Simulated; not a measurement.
# Mn on the Al site in AlH₃: how the atoms around it move

Mn on the Al site in AlH₃, a crystal with space group R3̄c: neutral, in a supercell of 64 atoms whose total spin moment was set to 2 μB. The atoms were relaxed with LDA.

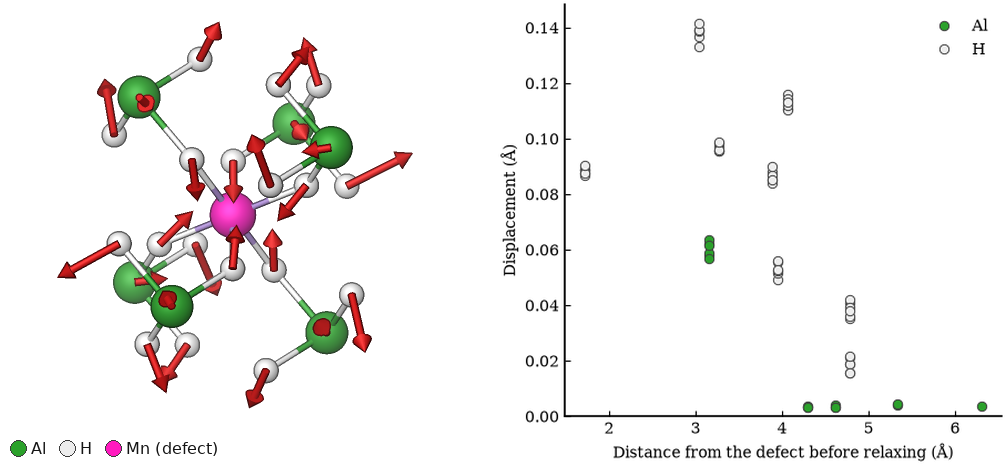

Left: the surroundings of the defect before relaxing, with arrows 11 times as long as the displacements. Right: how far each other atom moves.

The nearest neighbours of the Mn atom are six H. Their distance from it shrinks from 1.71 to 1.64 Å on average. The largest displacement of another atom is 0.14 Å; beyond 4.3 Å, half the shortest distance between a defect and its periodic image, no atom moves by more than 0.05 Å.

Cost of the run (relaxation of atoms, LDA, spin-polarised, MnAl15H48, 64 atoms, k-mesh 1×1×1, cutoff 420 eV): 29 s of wall time on 4 threads of Arm Neoverse V1, shared host.
